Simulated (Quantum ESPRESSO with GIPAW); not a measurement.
# Reading a static ¹³C powder pattern: CH₅NO₂

CH₅NO₂, monoclinic, space group Pc (No. 7). Shieldings were computed by the GIPAW method with PBEsol in Quantum ESPRESSO, after the atoms had been relaxed in the given cell. The plot shows what the C site would give in a powder that doesn't spin, from the shielding tensor alone; couplings to other nuclei are left out, and 2.2 ppm of broadening is added. No reference line is used, so all values count from the isotropic shift.

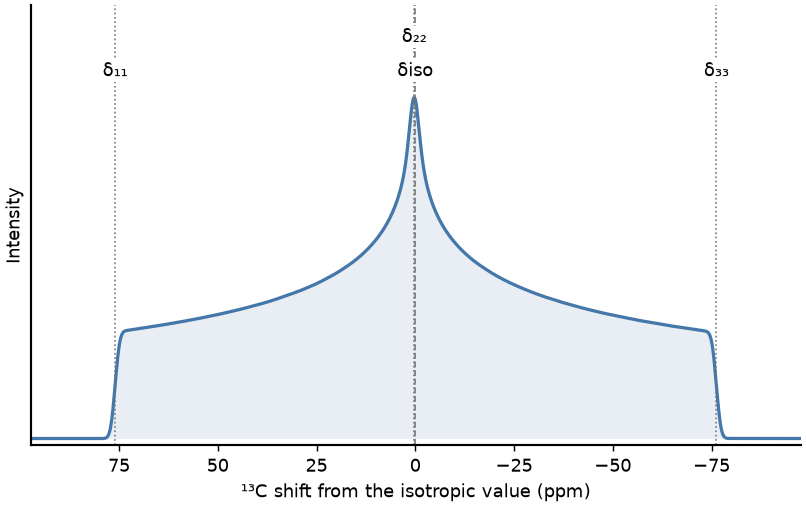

**At which shifts do the tensor's principal values lie?** 76.0, 0.3 and −76.2 ppm: the two ends and the peak between them.

**Where would the line stand under fast magic-angle spinning?** At zero, their mean.

**How large is the span?** 152.2 ppm.

Each C atom has two O and one H at 1.12 to 1.27 Å. The most shielded direction (δ₃₃) stands at right angles to the plane of the three H and O neighbours. Whether CH₅NO₂ takes this structure at room conditions isn't tested here.

Measured cost of this study's runs, whether or not they are used above (PBEsol, H5CNO2, 18 atoms, k-mesh 4×3×2, cutoff 55 Ry), all on 4 MPI ranks of Arm Neoverse V1, shared host:

| program | run | wall time |
| --- | --- | --- |
| Quantum ESPRESSO's pw.x | SCF | 54 s |
| Quantum ESPRESSO's gipaw.x | NMR shieldings | 4.8 min |

Each time is that of one step. Some steps read the files of earlier runs, which need not all be listed here.

[This study's Quantum ESPRESSO runs used a patched development version (8.0dev).]
